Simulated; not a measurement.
## Geometry relaxation of CH3Cl4NW

CH3Cl4NW (W(NMe)Cl4), computed with RKS PBE-D4/def2-SVP.

The geometry: GFN2-xTB start. Figures and captions count atoms from 1; the log counts them from 0 in places.

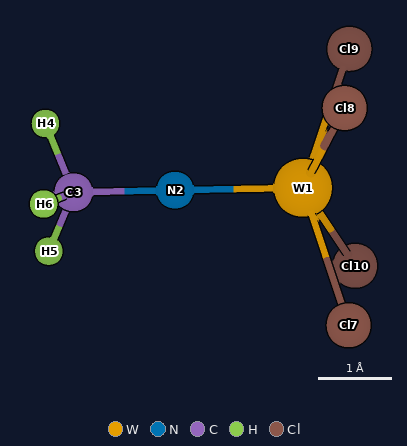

*The starting structure (ball-and-stick view, seen at a tilt; atoms are numbered from 1 in the order of the input). Sticks mark near contacts.*

Input file:
```yaml
crystal:
  periodic: [false, false, false]
  atoms:
    - {symbol: W, position_ang: [0.007760, 0.012580, -1.301860]}
    - {symbol: N, position_ang: [-0.003810, -0.000650, 0.464430]}
    - {symbol: C, position_ang: [-0.011250, -0.015850, 1.867650]}
    - {symbol: H, position_ang: [-1.031440, 0.126380, 2.243510]}
    - {symbol: H, position_ang: [0.368920, -0.975180, 2.238540]}
    - {symbol: H, position_ang: [0.622700, 0.788220, 2.259910]}
    - {symbol: Cl, position_ang: [2.210600, 0.022830, -1.916850]}
    - {symbol: Cl, position_ang: [0.004260, 2.207670, -1.940390]}
    - {symbol: Cl, position_ang: [-2.183950, 0.011360, -1.957500]}
    - {symbol: Cl, position_ang: [0.016210, -2.177350, -1.957430]}
basis:
  gaussian: {orbitals: def2-SVP}
hamiltonian: {xc: pbe, dispersion: d4}
scf: {lower_state_search: "off"}
output: {orbitals: {seedname: orbitals}}
relax: {f_tol: 0.02, max_steps: 100}
```

Hardware: 4 threads of Arm Neoverse V1, 23 GiB of memory available, shared host.

Launched with:
```bash
dft run in.yaml --threads 4 --pin off --events-out ev --progress --plain --max-ram 4787MiB
```

What the program printed:
```
Functional definition: PBE
  name "PBE"
  cite "Perdew, Burke & Ernzerhof, Phys. Rev. Lett. 77, 3865 (1996) doi:10.1103/PhysRevLett.77.3865"
  parent pbe
  parameter kappa = 0.804
  parameter beta = 0.06672455060314922
  exchange = pbe_x(kappa = kappa, mu = beta*pi^2/3)
  correlation = pbe_c(beta = beta)
these checks for a lower state are left out or cut short: stability, starts, cluster_reference, orbital_swaps, neighbouring_geometries, increment
1591 factors; their error is unknown
mean field evaluation 1: about -54443.9666 eV, gradient 8.0e1 eV
mean field evaluation 2: about -54161.9431 eV, gradient 2.8e2 eV
mean field evaluation 4: about -54451.6552 eV, gradient 5.4e1 eV
mean field evaluation 8: about -54458.6287 eV, gradient 3.0e-1 eV
mean field evaluation 16: about -54458.5329 eV, gradient 1.2e-2 eV
mean field -54458.53291585 eV, -2001.3141713382 hartree, gradient 4.2e-7 eV, S^2 0.000000; 0 other end points of the search recorded, 0 dependent functions left out
the calculation of the forces begins
reference -54458.53298476 eV, -2001.3141738706 hartree; 49, 49 occupied and 98, 98 virtual orbitals, 1591 factors
relax step   1: F+E_penalty+E_count = -54458.97659121 eV  Δ(F+E_penalty+E_count) = +0.000e0 eV  max|allowed force component| = 2.190e0 eV/Å  Δτ_max = 0.0000 Å  (25 SCF iters, accepted)
these checks for a lower state are left out or cut short: stability, starts, cluster_reference, orbital_swaps, neighbouring_geometries, increment
1591 factors; their error is unknown
mean field evaluation 32: about -54458.7233 eV, gradient 2.3e-1 eV
mean field -54458.72342751 eV, -2001.3211725125 hartree, gradient 1.3e-6 eV, S^2 0.000000; 0 other end points of the search recorded, 0 dependent functions left out
the calculation of the forces begins
reference -54458.72349658 eV, -2001.3211750508 hartree; 49, 49 occupied and 98, 98 virtual orbitals, 1591 factors
relax step   2: F+E_penalty+E_count = -54459.16204557 eV  Δ(F+E_penalty+E_count) = -1.855e-1 eV  max|allowed force component| = 6.596e-1 eV/Å  Δτ_max = 0.1579 Å  (28 SCF iters, accepted)
these checks for a lower state are left out or cut short: stability, starts, cluster_reference, orbital_swaps, neighbouring_geometries, increment
1591 factors; their error is unknown
mean field -54458.74113607 eV, -2001.3218232899 hartree, gradient 1.6e-6 eV, S^2 0.000000; 0 other end points of the search recorded, 0 dependent functions left out
the calculation of the forces begins
reference -54458.74120518 eV, -2001.3218258298 hartree; 49, 49 occupied and 98, 98 virtual orbitals, 1591 factors
relax step   3: F+E_penalty+E_count = -54459.18365851 eV  Δ(F+E_penalty+E_count) = -2.161e-2 eV  max|allowed force component| = 3.584e-1 eV/Å  Δτ_max = 0.0306 Å  (22 SCF iters, accepted)
these checks for a lower state are left out or cut short: stability, starts, cluster_reference, orbital_swaps, neighbouring_geometries, increment
1591 factors; their error is unknown
mean field -54458.74258797 eV, -2001.3218766463 hartree, gradient 1.5e-6 eV, S^2 0.000000; 0 other end points of the search recorded, 0 dependent functions left out
the calculation of the forces begins
reference -54458.74265708 eV, -2001.3218791861 hartree; 49, 49 occupied and 98, 98 virtual orbitals, 1591 factors
relax step   4: F+E_penalty+E_count = -54459.18476892 eV  Δ(F+E_penalty+E_count) = -1.110e-3 eV  max|allowed force component| = 3.170e-2 eV/Å  Δτ_max = 0.0047 Å  (23 SCF iters, accepted)
these checks for a lower state are left out or cut short: stability, starts, cluster_reference, orbital_swaps, neighbouring_geometries, increment
1591 factors; their error is unknown
mean field -54458.74285586 eV, -2001.3218864911 hartree, gradient 1.5e-6 eV, S^2 0.000000; 0 other end points of the search recorded, 0 dependent functions left out
the calculation of the forces begins
reference -54458.74292499 eV, -2001.3218890315 hartree; 49, 49 occupied and 98, 98 virtual orbitals, 1591 factors
relax step   5: F+E_penalty+E_count = -54459.18480681 eV  Δ(F+E_penalty+E_count) = -3.789e-5 eV  max|allowed force component| = 6.373e-2 eV/Å  Δτ_max = 0.0110 Å  (23 SCF iters, accepted)
these checks for a lower state are left out or cut short: stability, starts, cluster_reference, orbital_swaps, neighbouring_geometries, increment
1591 factors; their error is unknown
mean field evaluation 64: about -54458.7428 eV, gradient 1.5e-6 eV
mean field -54458.74277813 eV, -2001.3218836345 hartree, gradient 1.5e-6 eV, S^2 0.000000; 0 other end points of the search recorded, 0 dependent functions left out
the calculation of the forces begins
reference -54458.74284724 eV, -2001.3218861745 hartree; 49, 49 occupied and 98, 98 virtual orbitals, 1591 factors
relax step   6: F+E_penalty+E_count = -54459.18489637 eV  Δ(F+E_penalty+E_count) = -8.957e-5 eV  max|allowed force component| = 1.571e-3 eV/Å  Δτ_max = 0.0059 Å  (24 SCF iters, accepted)
```

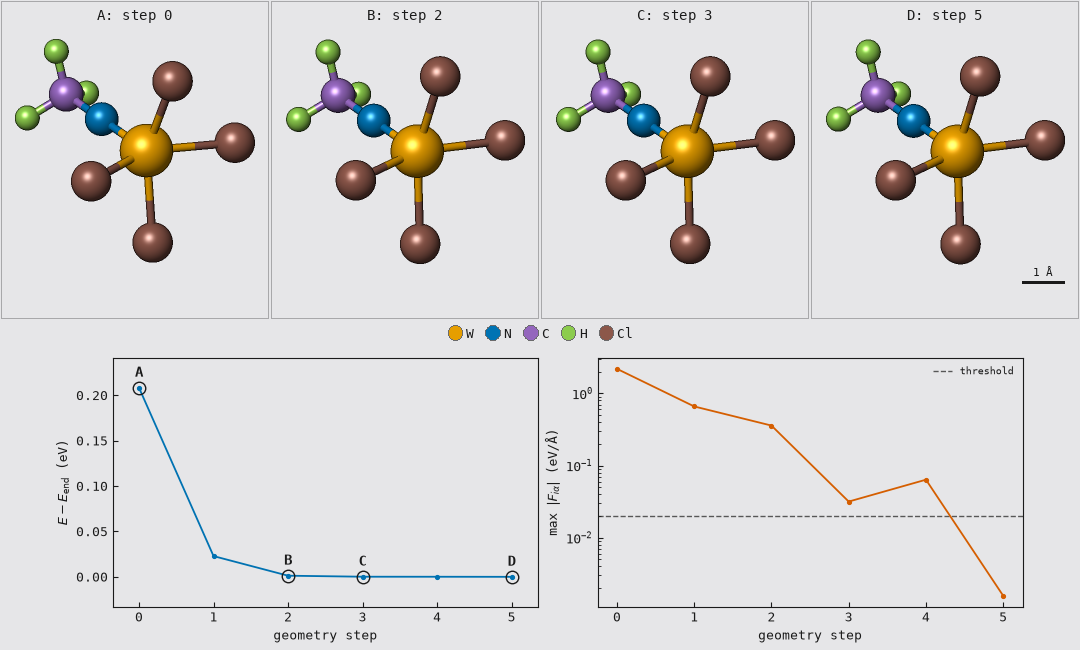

*Frames of the relaxation (ball-and-stick view, seen at a tilt) above the curves, on which the letters mark them (the first geometry is step 0 here and step 1 in the log).*

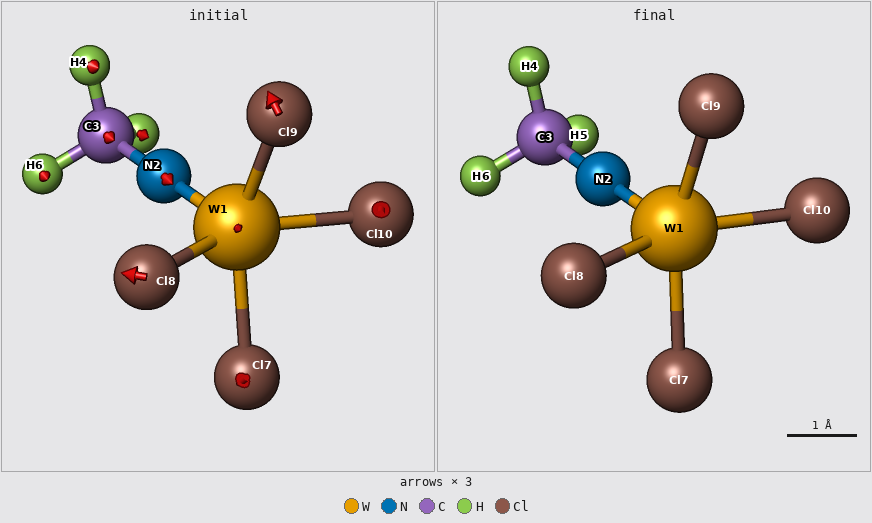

*Before (left) and after (right) the relaxation, at one scale (ball-and-stick view, seen at a tilt). The red arrows give the displacements, magnified 3 times.*

The largest moves after the best rigid fit, 0.14 Å, are those of Cl8 and Cl9. By element the largest moves are Cl 0.14 Å, N 0.08 Å, H 0.08 Å, C 0.07 Å, W 0.04 Å. Among the contacts that change: W1–Cl10 2.286 → 2.333 Å, W1–N2 1.766 → 1.722 Å, C3–H4 1.096 → 1.112 Å, N2–C3 1.403 → 1.413 Å. Among the angles that change: Cl8–W1–Cl10 147.1° → 154.8°, Cl7–W1–Cl9 147.7° → 154.8°, N2–W1–Cl8 106.6° → 102.7°. After 5 geometry steps the energy has fallen by 0.208 eV. The largest force component goes from 2.2 to 0.0016 eV/Å. (Atoms are counted from 1 in the order of the input.)

```
Total energy: -54459.18496549 eV, -2001.3381337204 hartree
Atom 0 at     0.013187     0.012574    -1.337472 Å, force    -0.001078    -0.000600    -0.000457 eV/Å
Atom 1 at     0.006548     0.001827     0.384102 Å, force     0.000460     0.000367     0.001145 eV/Å
Atom 2 at    -0.013993    -0.014824     1.796707 Å, force    -0.000454     0.000016    -0.001571 eV/Å
Atom 3 at    -1.052618     0.130613     2.165479 Å, force    -0.001017    -0.000046     0.000290 eV/Å
Atom 4 at     0.365398    -0.989094     2.174214 Å, force     0.000112    -0.001185     0.000404 eV/Å
Atom 5 at     0.625904     0.799186     2.200788 Å, force     0.000727     0.001113     0.000515 eV/Å
Atom 6 at     2.290407     0.021740    -1.845715 Å, force     0.001438     0.000485    -0.000561 eV/Å
Atom 7 at     0.007500     2.291562    -1.836910 Å, force     0.000118    -0.000275    -0.000036 eV/Å
Atom 8 at    -2.263414     0.008273    -1.845297 Å, force    -0.000188     0.000225     0.000335 eV/Å
Atom 9 at     0.021082    -2.261847    -1.855885 Å, force    -0.000120    -0.000099    -0.000065 eV/Å
Dipole moment:    -0.009098    -0.007913     0.809530 e Å
Checks for a lower state left out: stability, starts, cluster_reference, orbital_swaps, neighbouring_geometries, increment
```

Trajectory as extended XYZ (Å, eV, eV/Å), 6 frames, from step=1 to step=6:
```
10
Properties=species:S:1:pos:R:3:forces:R:3 step=1 energy=-54458.97659
W     0.0078    0.0126   -1.3019   -0.0104  -0.0240   1.6934
N    -0.0038   -0.0006    0.4644    0.0030   0.0257  -2.1901
C    -0.0112   -0.0158    1.8677    0.0042   0.0025  -0.2013
H    -1.0314    0.1264    2.2435   -0.4735   0.0650   0.2138
H     0.3689   -0.9752    2.2385    0.1724  -0.4436   0.2127
H     0.6227    0.7882    2.2599    0.2904   0.3711   0.2223
Cl    2.2106    0.0228   -1.9168    0.9068  -0.0012   0.0143
Cl    0.0043    2.2077   -1.9404    0.0082   0.9317   0.0146
Cl   -2.1839    0.0114   -1.9575   -0.9134  -0.0075   0.0180
Cl    0.0162   -2.1774   -1.9574    0.0121  -0.9197   0.0022
10
Properties=species:S:1:pos:R:3:forces:R:3 step=2 energy=-54459.16205
W     0.0090    0.0122   -1.3526   -0.0309   0.0035   0.5612
N    -0.0045    0.0007    0.3791    0.0121   0.0051  -0.6596
C    -0.0126   -0.0144    1.7897    0.0060  -0.0005  -0.0306
H    -1.0419    0.1293    2.1730   -0.1407   0.0194   0.0090
H     0.3702   -0.9824    2.1685    0.0476  -0.1286   0.0115
H     0.6270    0.7964    2.1902    0.0821   0.1082   0.0148
Cl    2.3157    0.0203   -1.8177   -0.3414   0.0016   0.0129
Cl    0.0095    2.3173   -1.8311   -0.0064  -0.3672   0.0249
Cl   -2.2941    0.0072   -1.8444    0.3774   0.0062   0.0273
Cl    0.0217   -2.2866   -1.8547   -0.0056   0.3524   0.0286
10
Properties=species:S:1:pos:R:3:forces:R:3 step=3 energy=-54459.18366
W     0.0100    0.0117   -1.3330   -0.0101   0.0049  -0.3584
N    -0.0033    0.0005    0.3829    0.0104  -0.0013   0.2477
C    -0.0126   -0.0147    1.7936   -0.0018  -0.0008   0.0742
H    -1.0464    0.1297    2.1733   -0.0318   0.0043  -0.0014
H     0.3709   -0.9866    2.1707    0.0091  -0.0277   0.0001
H     0.6290    0.7994    2.1928    0.0165   0.0230   0.0011
Cl    2.2904    0.0213   -1.8285    0.0025   0.0007   0.0056
Cl    0.0065    2.2893   -1.8389    0.0050   0.0045   0.0104
Cl   -2.2647    0.0097   -1.8525    0.0004  -0.0046   0.0101
Cl    0.0201   -2.2605   -1.8606   -0.0002  -0.0030   0.0107
10
Properties=species:S:1:pos:R:3:forces:R:3 step=4 energy=-54459.18477
W     0.0098    0.0122   -1.3376   -0.0063   0.0005   0.0054
N    -0.0025    0.0007    0.3839    0.0103   0.0018  -0.0274
C    -0.0126   -0.0147    1.7956   -0.0044  -0.0005   0.0317
H    -1.0478    0.1300    2.1735   -0.0106   0.0013  -0.0018
H     0.3706   -0.9877    2.1721    0.0025  -0.0088  -0.0009
H     0.6293    0.8001    2.1947    0.0049   0.0069  -0.0003
Cl    2.2902    0.0221   -1.8310    0.0047  -0.0040  -0.0050
Cl    0.0086    2.2905   -1.8386   -0.0054   0.0030  -0.0005
Cl   -2.2654    0.0077   -1.8525    0.0003   0.0052  -0.0006
Cl    0.0197   -2.2608   -1.8602    0.0040  -0.0054  -0.0006
10
Properties=species:S:1:pos:R:3:forces:R:3 step=5 energy=-54459.18481
W     0.0119    0.0123   -1.3377   -0.0008   0.0002  -0.0123
N     0.0032    0.0013    0.3838    0.0000  -0.0004   0.0637
C    -0.0137   -0.0148    1.7982    0.0020   0.0008  -0.0392
H    -1.0509    0.1305    2.1711    0.0012  -0.0004  -0.0108
H     0.3674   -0.9886    2.1756   -0.0015   0.0007  -0.0076
H     0.6274    0.7995    2.2003   -0.0013  -0.0004  -0.0064
Cl    2.2903    0.0217   -1.8419   -0.0025   0.0003   0.0016
Cl    0.0075    2.2910   -1.8395    0.0002  -0.0036   0.0037
Cl   -2.2639    0.0085   -1.8501    0.0031  -0.0004   0.0035
Cl    0.0209   -2.2614   -1.8597   -0.0004   0.0031   0.0037
10
Properties=species:S:1:pos:R:3:forces:R:3 step=6 energy=-54459.18490
W     0.0132    0.0126   -1.3375   -0.0011  -0.0006  -0.0005
N     0.0065    0.0018    0.3841    0.0005   0.0004   0.0011
C    -0.0140   -0.0148    1.7967   -0.0005   0.0000  -0.0016
H    -1.0526    0.1306    2.1655   -0.0010   0.0000   0.0003
H     0.3654   -0.9891    2.1742    0.0001  -0.0012   0.0004
H     0.6259    0.7992    2.2008    0.0007   0.0011   0.0005
Cl    2.2904    0.0217   -1.8457    0.0014   0.0005  -0.0006
Cl    0.0075    2.2916   -1.8369    0.0001  -0.0003   0.0000
Cl   -2.2634    0.0083   -1.8453   -0.0002   0.0002   0.0003
Cl    0.0211   -2.2618   -1.8559   -0.0001  -0.0001  -0.0001
```

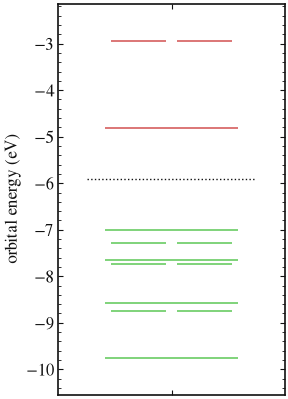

*Orbital energies near the frontier; the dotted line parts filled from empty levels, and levels within 0.02 eV of each other stand side by side.*

Highest filled −7.00 eV, lowest empty −4.81 eV, 2.19 eV apart.

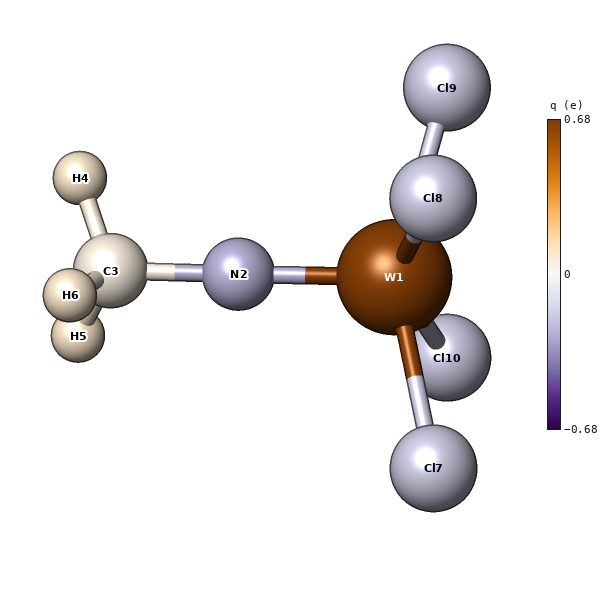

*Mulliken charges, as the colour of each atom (ball-and-stick view, seen at a tilt; atoms are numbered from 1 in the order of the input; Mulliken charges depend strongly on the basis).*

By element: W +0.65, N −0.25, C +0.05, H +0.09 and Cl −0.18 to −0.17 e.

Summary:

| quantity | value |
| --- | --- |
| outcome | converged |
| total energy | −54459.1850 eV |
| mean-field energy | −54458.7428 eV |
| dispersion energy | −0.4421 eV |
| HOMO | −7.00 eV |
| LUMO | −4.81 eV |
| largest force (length of the vector) at the end | 0.002 eV/Å |
| dipole moment | 3.89 D |
| wall time | 14 s (CPU time 48 s) |
| peak memory | 0.22 GiB |
